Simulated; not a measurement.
# The crystal structure of BiBr₃

BiBr₃, monoclinic, space group C2/m (No. 12), a = 7.272 Å, b = 12.586 Å, c = 7.080 Å and β = 109.5°. The picture shows the structure after relaxing cell and atoms with r²SCAN.

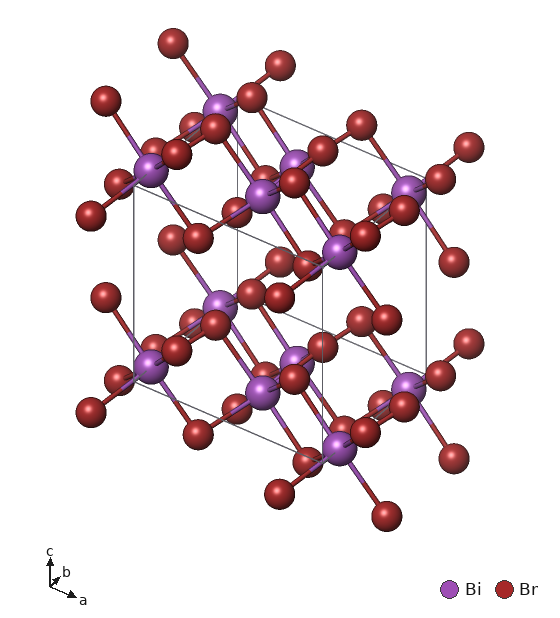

The frame is the conventional cell. Atoms beyond the cell are drawn where they complete the neighbours of those inside.

## Questions

1. By how many Br atoms is Bi surrounded, and in which shape?
2. And seen from Br: to which atoms is it bound?
3. Which formula do these two numbers give?

## Answers

1. Six Br, at the corners of an octahedron, 2.88–2.89 Å away.
2. To two Bi.
3. Each Bi has 6 bonds to Br and each Br has 2 to Bi, so there are 6/2 = 3 Br for each Bi: BiBr₃.

The run says nothing on whether this crystal structure is the stable one.

Cost of the run (cell relaxation, r2SCAN, BiBr3, 16 atoms, k-mesh 4×2×4, cutoff 500 eV): 3.7 min of wall time on 4 threads of Arm Neoverse V1, shared host.
